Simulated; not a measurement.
# Redistribution: C2H3ClO + C3H7I → C2H3IO + C3H7Cl

Species: C2H3ClO (acetyl chloride) `CC(=O)Cl`, singlet; C3H7I `CC(C)I`, singlet; C2H3IO (acetyl iodide) `CC(=O)I`, singlet; C3H7Cl (2-chloropropane) `CC(C)Cl`, singlet. The partners trade Cl for I; both sit on C, so the bond types are kept.

Shapes, held fixed at every level: PBE0-D4/def2-TZVP. Programs: an electronic-structure code. The zero-point and thermal change to 298 K, harmonic and unscaled (PBE0-D4/def2-TZVP), is +0.2 kJ/mol.

**The experiment to reproduce.** Tabulated heats of formation (Active Thermochemical Tables, CRC Handbook of Chemistry and Physics): C2H3ClO -241.5 (ATcT); C3H7I -40.3 (CRC); C2H3IO -126.4 (CRC); C3H7Cl -144.9 (CRC) kJ/mol, which give ΔH(298 K) = +10.5 kJ/mol.

```csv
level,kind,ΔH (kJ/mol),computed − measured
HF/def2-SVP,Hartree–Fock,+13.2,+2.8
HF/def2-TZVPP,Hartree–Fock,+9.3,-1.1
SPW92/def2-TZVPP,LDA,+5.8,-4.7
PBE-D4/def2-TZVPP,GGA,+4.1,-6.4
r2SCAN0-D4/def2-TZVPP,global hybrid,+6.9,-3.6
B2PLYP/def2-TZVPP,double hybrid,+5.5,-4.9
CCSD/def2-SVP,coupled cluster or CI,+11.1,+0.6
CCSD(T)/def2-TZVPP,coupled cluster or CI,+9.9,-0.5
```

Nearest: CCSD(T)/def2-TZVPP (-0.5); farthest: PBE-D4/def2-TZVPP (-6.4). 8 of 8 levels lie within 10 kJ/mol. The heats of C3H7I, C2H3IO, C3H7Cl come from older tables and can be uncertain by 10 kJ/mol or more. For atoms past krypton def2 sets carry core potentials with scalar relativity. Correlated rows may include outer-core shells of I, which these sets cover unevenly.

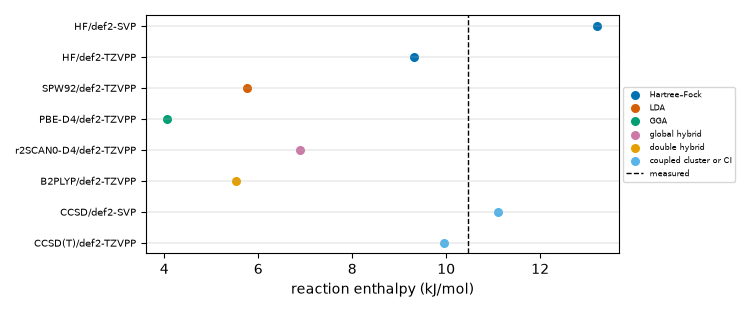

The values of the table, level by level.

Cost: 28 timed runs behind this (inputs of 7 to 11 atoms) took 0.65 s to 6.8 min of wall time each (median 3.7 s), on 2 to 4 threads of Arm Neoverse V1 or Arm Neoverse V2. For example: PBE-D4/def2-TZVPP single point (4 runs), 1.2 to 3.8 s each; CCSD(T)/def2-TZVPP single point (4 runs), 23 s to 6.8 min each. Each time covers all that its run computed. The hosts were shared, and the program was a development build.
